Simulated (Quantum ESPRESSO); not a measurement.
**Relaxation of cell and atoms of BaTiO$_{3}$ (part 1 of 2)**

System: BaTiO$_{3}$ (P4mm, 5 atoms in the cell).
Method: Kohn-Sham DFT of a periodic cell, rev-vdW-DF2, PseudoDojo 0.4.1 SR PBE standard, no spin polarisation (Quantum ESPRESSO 7.5).

The structure derives from an entry of the Crystallography Open Database.

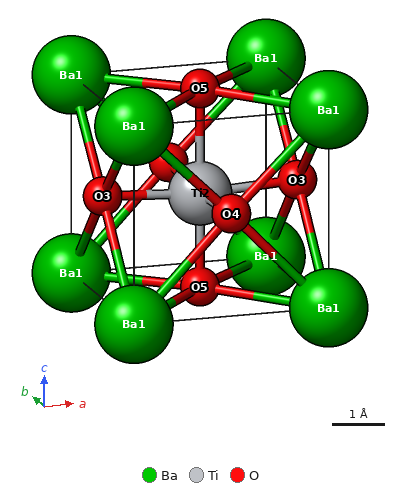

*The structure (ball-and-stick view of the cell of the calculation, seen slightly off an axis; atoms are numbered from 1 in the order of the input). An atom can appear more than once, as a periodic image.*

Results in brief

- outcome: converged
- space group (tolerance 0.01 Å): P4mm (99)
- electrons treated: 40
- free energy: −3741.5477 eV
- Fermi energy: 11.118 eV
- gap on the k-point mesh: 2.02 eV
- pressure: 0.01 GPa
- final volume: 64.88 Å³
- largest force (length of the vector) at the end: 0.002 eV/Å
- final cell: a = 3.982 Å, b = 3.982 Å, c = 4.091 Å, α = 90.00°, β = 90.00°, γ = 90.00°
- hardware: 1 thread of AMD EPYC (Zen 3), 24 GiB of memory available, shared host
- wall time: 7.9 min
- peak memory: 0.18 GiB

Remarks

Further notes kept with the run: potentials made for another functional. Points of doubt noted for this run: potentials made for another functional.

The input
```
&CONTROL
  calculation = 'vc-relax'
  prefix = 'pwscf'
  outdir = './tmp'
  pseudo_dir = './pseudo'
  tprnfor = .true.
  tstress = .true.
  disk_io = 'low'
  nstep = 40
  forc_conv_thr = 0.0004
  etot_conv_thr = 1d-05
/
&SYSTEM
  ibrav = 0
  nat = 5
  ntyp = 3
  ecutwfc = 84
  nbnd = 28
  input_dft = 'vdw-df2-b86r'
  occupations = 'smearing'
  smearing = 'fd'
  degauss = 0.00367493
/
&ELECTRONS
  conv_thr = 1d-09
  electron_maxstep = 120
  mixing_beta = 0.5
/
&IONS
  ion_dynamics = 'bfgs'
/
&CELL
  cell_dynamics = 'bfgs'
  press = 0
  press_conv_thr = 0.3
/
ATOMIC_SPECIES
Ba   137.3270 Ba.upf
Ti    47.8670 Ti.upf
O     15.9990 O.upf
CELL_PARAMETERS angstrom
   3.9998000000    0.0000000000    0.0000000000
   0.0000000000    3.9998000000    0.0000000000
   0.0000000000    0.0000000000    4.0180000000
ATOMIC_POSITIONS angstrom
Ba     0.0000000000    0.0000000000    0.0000000000
Ti     1.9999000000    1.9999000000    1.9688200000
O      0.0000000000    1.9999000000    2.0773060000
O      1.9999000000    0.0000000000    2.0773060000
O      1.9999000000    1.9999000000    0.0763420000
K_POINTS automatic
5 5 5 0 0 0
```

Command:
```bash
OMP_NUM_THREADS=1 pw.x -in pw.in > pw.out
```

Output
```
This program is part of the open-source Quantum ESPRESSO suite
     for quantum simulation of materials; please cite
         "P. Giannozzi et al., J. Phys.:Condens. Matter 21 395502 (2009);
         "P. Giannozzi et al., J. Phys.:Condens. Matter 29 465901 (2017);
         "P. Giannozzi et al., J. Chem. Phys. 152 154105 (2020);
          URL
     in publications or presentations arising from this work. More details at

     IMPORTANT: XC functional enforced from input :
     Exchange-correlation= VDW-DF2-B86R
                           (   1   4  26   0   2   0   0)
     Any further DFT definition will be discarded
     Please, verify this is what you really want

     Message from routine setup:
     using ibrav=0 with symmetry is DISCOURAGED, use correct ibrav instead

     G-vector sticks info
     --------------------
     sticks:   dense  smooth     PW     G-vecs:    dense   smooth      PW
     Sum        1533    1533    437                45129    45129    6779

     Using Slab Decomposition

     bravais-lattice index     =            0
     lattice parameter (alat)  =       7.5585  a.u.
     unit-cell volume          =     433.7935 (a.u.)^3
     number of atoms/cell      =            5
     number of atomic types    =            3
     number of electrons       =        40.00
     number of Kohn-Sham states=           28
     kinetic-energy cutoff     =      84.0000  Ry
     charge density cutoff     =     336.0000  Ry
     scf convergence threshold =      1.0E-09
     mixing beta               =       0.5000
     number of iterations used =            8  plain     mixing
     energy convergence thresh.=      1.0E-05
     force convergence thresh. =      4.0E-04
     press convergence thresh. =      3.0E-01
     Exchange-correlation= VDW-DF2-B86R
                           (   1   4  26   0   2   0   0)
     nstep                     =           40

     celldm(1)=   7.558527  celldm(2)=   0.000000  celldm(3)=   0.000000
     celldm(4)=   0.000000  celldm(5)=   0.000000  celldm(6)=   0.000000

     crystal axes: (cart. coord. in units of alat)
               a(1) = (   1.000000   0.000000   0.000000 )
               a(2) = (   0.000000   1.000000   0.000000 )
               a(3) = (   0.000000   0.000000   1.004550 )

     reciprocal axes: (cart. coord. in units 2 pi/alat)
               b(1) = (  1.000000  0.000000  0.000000 )
               b(2) = (  0.000000  1.000000  0.000000 )
               b(3) = (  0.000000  0.000000  0.995470 )

     PseudoPot. # 1 for Ba read from file:
     Ba.upf
     Pseudo is Norm-conserving + core correction, Zval = 10.0
     Generated using ONCVPSP code by D. R. Hamann
     Using radial grid of 1958 points,  6 beta functions with:
                l(1) =   0
                l(2) =   0
                l(3) =   1
                l(4) =   1
                l(5) =   2
                l(6) =   2

     PseudoPot. # 2 for Ti read from file:
     Ti.upf
     Pseudo is Norm-conserving + core correction, Zval = 12.0
     Generated using ONCVPSP code by D. R. Hamann
     Using radial grid of 1586 points,  6 beta functions with:
                l(1) =   0
                l(2) =   0
                l(3) =   1
                l(4) =   1
                l(5) =   2
                l(6) =   2

     PseudoPot. # 3 for O  read from file:
     O.upf
     Pseudo is Norm-conserving + core correction, Zval =  6.0
     Generated using ONCVPSP code by D. R. Hamann
     Using radial grid of  936 points,  5 beta functions with:
                l(1) =   0
                l(2) =   0
                l(3) =   1
                l(4) =   1
                l(5) =   2

     atomic species   valence    mass     pseudopotential
     Ba               10.00   137.32700     Ba( 1.00)
     Ti               12.00    47.86700     Ti( 1.00)
     O                 6.00    15.99900     O ( 1.00)

      8 Sym. Ops. (no inversion) found

   Cartesian axes

     site n.     atom                  positions (alat units)
         1        Ba     tau(   1) = (   0.0000000   0.0000000   0.0000000  )
         2        Ti     tau(   2) = (   0.5000000   0.5000000   0.4922296  )
         3        O      tau(   3) = (   0.0000000   0.5000000   0.5193525  )
         4        O      tau(   4) = (   0.5000000   0.0000000   0.5193525  )
         5        O      tau(   5) = (   0.5000000   0.5000000   0.0190865  )

     number of k points=    18  Fermi-Dirac smearing, width (Ry)=  0.0037
                       cart. coord. in units 2pi/alat
        k(    1) = (   0.0000000   0.0000000   0.0000000), wk =   0.0160000
        k(    2) = (   0.0000000   0.0000000   0.1990941), wk =   0.0320000
        k(    3) = (   0.0000000   0.0000000   0.3981882), wk =   0.0320000
        k(    4) = (   0.0000000   0.2000000   0.0000000), wk =   0.0640000
        k(    5) = (   0.0000000   0.2000000   0.1990941), wk =   0.1280000
        k(    6) = (   0.0000000   0.2000000   0.3981882), wk =   0.1280000
        k(    7) = (   0.0000000   0.4000000   0.0000000), wk =   0.0640000
        k(    8) = (   0.0000000   0.4000000   0.1990941), wk =   0.1280000
        k(    9) = (   0.0000000   0.4000000   0.3981882), wk =   0.1280000
        k(   10) = (   0.2000000   0.2000000   0.0000000), wk =   0.0640000
        k(   11) = (   0.2000000   0.2000000   0.1990941), wk =   0.1280000
        k(   12) = (   0.2000000   0.2000000   0.3981882), wk =   0.1280000
        k(   13) = (   0.2000000   0.4000000   0.0000000), wk =   0.1280000
        k(   14) = (   0.2000000   0.4000000   0.1990941), wk =   0.2560000
        k(   15) = (   0.2000000   0.4000000   0.3981882), wk =   0.2560000
        k(   16) = (   0.4000000   0.4000000   0.0000000), wk =   0.0640000
        k(   17) = (   0.4000000   0.4000000   0.1990941), wk =   0.1280000
        k(   18) = (   0.4000000   0.4000000   0.3981882), wk =   0.1280000

     Dense  grid:    45129 G-vectors     FFT dimensions: (  45,  45,  45)

     Initial potential from superposition of free atoms

     starting charge      39.9818, renormalised to      40.0000

     %%%%%%%%%%%%%%%%%%%%%%%%%%%%%%%%%%%%%%%%%%%%%%%%%%%%%%%%%%%%%%%%%%%%%%%%
     %                                                                      %
     % You are using vdW-DF, which was implemented by the Thonhauser group. %
     % Please cite the following two papers that made this development      %
     % possible and the two reviews that describe the various versions:     %
     %                                                                      %
     %   T. Thonhauser et al., PRL 115, 136402 (2015).                      %
     %   T. Thonhauser et al., PRB 76, 125112 (2007).                       %
     %   K. Berland et al., Rep. Prog. Phys. 78, 066501 (2015).             %
     %   D.C. Langreth et al., J. Phys.: Condens. Matter 21, 084203 (2009). %
     %                                                                      %
     % If you are calculating stress with vdW-DF, please also cite:         %
     %                                                                      %
     %   R. Sabatini et al., J. Phys.: Condens. Matter 24, 424209 (2012).   %
     %                                                                      %
     %%%%%%%%%%%%%%%%%%%%%%%%%%%%%%%%%%%%%%%%%%%%%%%%%%%%%%%%%%%%%%%%%%%%%%%%

     %%%%%%%%%%%%%%%%%%%%%%%%%%%%%%%%%%%%%%%%%%%%%%%%%%%%%%%%%%%%%%%%%%%%%%%%
     %                                                                      %
     %  vdW-DF NEWS:                                                        %
     %                                                                      %
     %  * vdW-DF3 is now available. DOI: 10.1021/acs.jctc.0c00471           %
     %    use with input_dft = 'vdW-DF3-opt1' or 'vdW-DF3-opt2'             %
     %                                                                      %
     %  * Unscreened and range-separated hybrid vdW-DF-cx functionals       %
     %    DOI: 10.1063/1.4986522 and 10.1088/1361-648X/ac2ad2               %
     %    use with input_dft = 'vdW-DF-cx0'    and 'vdW-DF-ahcx'            %
     %  * Unscreened and range-separated hybrid vdW-DF2-b86r functionals    %
     %    DOI: 10.1063/1.4986522 and DOI: 10.1103/PhysRevX.12.041003        %
     %    use with input_dft = 'vdW-DF2-br0' and 'vdW-DF2-ahbr'             %
     %                                                                      %
     %%%%%%%%%%%%%%%%%%%%%%%%%%%%%%%%%%%%%%%%%%%%%%%%%%%%%%%%%%%%%%%%%%%%%%%%

     Starting wfcs are   27 randomized atomic wfcs +    1 random wfcs

     Self-consistent Calculation

     iteration #  1     ecut=    84.00 Ry     beta= 0.50
     Davidson diagonalization with overlap
     ethr =  1.00E-02,  avg # of iterations =  5.6

     total energy              =    -274.24861018 Ry
     estimated scf accuracy    <       1.84173526 Ry

     iteration #  2     ecut=    84.00 Ry     beta= 0.50
     Davidson diagonalization with overlap
     ethr =  4.60E-03,  avg # of iterations =  2.0

     total energy              =    -273.58534784 Ry
     estimated scf accuracy    <       7.36174858 Ry

     iteration #  3     ecut=    84.00 Ry     beta= 0.50
     Davidson diagonalization with overlap
     ethr =  4.60E-03,  avg # of iterations =  2.0

     total energy              =    -275.02418285 Ry
     estimated scf accuracy    <       0.36564008 Ry

     iteration #  4     ecut=    84.00 Ry     beta= 0.50
     Davidson diagonalization with overlap
     ethr =  9.14E-04,  avg # of iterations =  1.8

     total energy              =    -274.95941807 Ry
     estimated scf accuracy    <       0.16934022 Ry

     iteration #  5     ecut=    84.00 Ry     beta= 0.50
     Davidson diagonalization with overlap
     ethr =  4.23E-04,  avg # of iterations =  2.0

     total energy              =    -274.99718635 Ry
     estimated scf accuracy    <       0.01260573 Ry

     iteration #  6     ecut=    84.00 Ry     beta= 0.50
     Davidson diagonalization with overlap
     ethr =  3.15E-05,  avg # of iterations =  2.9

     total energy              =    -274.99740080 Ry
     estimated scf accuracy    <       0.00164381 Ry

     iteration #  7     ecut=    84.00 Ry     beta= 0.50
     Davidson diagonalization with overlap
     ethr =  4.11E-06,  avg # of iterations =  4.9

     total energy              =    -274.99777828 Ry
     estimated scf accuracy    <       0.00018737 Ry

     iteration #  8     ecut=    84.00 Ry     beta= 0.50
     Davidson diagonalization with overlap
     ethr =  4.68E-07,  avg # of iterations =  1.9

     total energy              =    -274.99778637 Ry
     estimated scf accuracy    <       0.00005638 Ry

     iteration #  9     ecut=    84.00 Ry     beta= 0.50
     Davidson diagonalization with overlap
     ethr =  1.41E-07,  avg # of iterations =  1.0

     total energy              =    -274.99777825 Ry
     estimated scf accuracy    <       0.00002719 Ry

     iteration # 10     ecut=    84.00 Ry     beta= 0.50
     Davidson diagonalization with overlap
     ethr =  6.80E-08,  avg # of iterations =  1.0

     total energy              =    -274.99778245 Ry
     estimated scf accuracy    <       0.00000005 Ry

[... 98 further cycles ...]
     iteration #  5     ecut=    84.00 Ry     beta= 0.50
     Davidson diagonalization with overlap
     ethr =  3.55E-04,  avg # of iterations =  2.1

     total energy              =    -274.99835011 Ry
     estimated scf accuracy    <       0.01267971 Ry

     iteration #  6     ecut=    84.00 Ry     beta= 0.50
     Davidson diagonalization with overlap
     ethr =  3.17E-05,  avg # of iterations =  2.1

     total energy              =    -274.99823028 Ry
     estimated scf accuracy    <       0.00220975 Ry
```
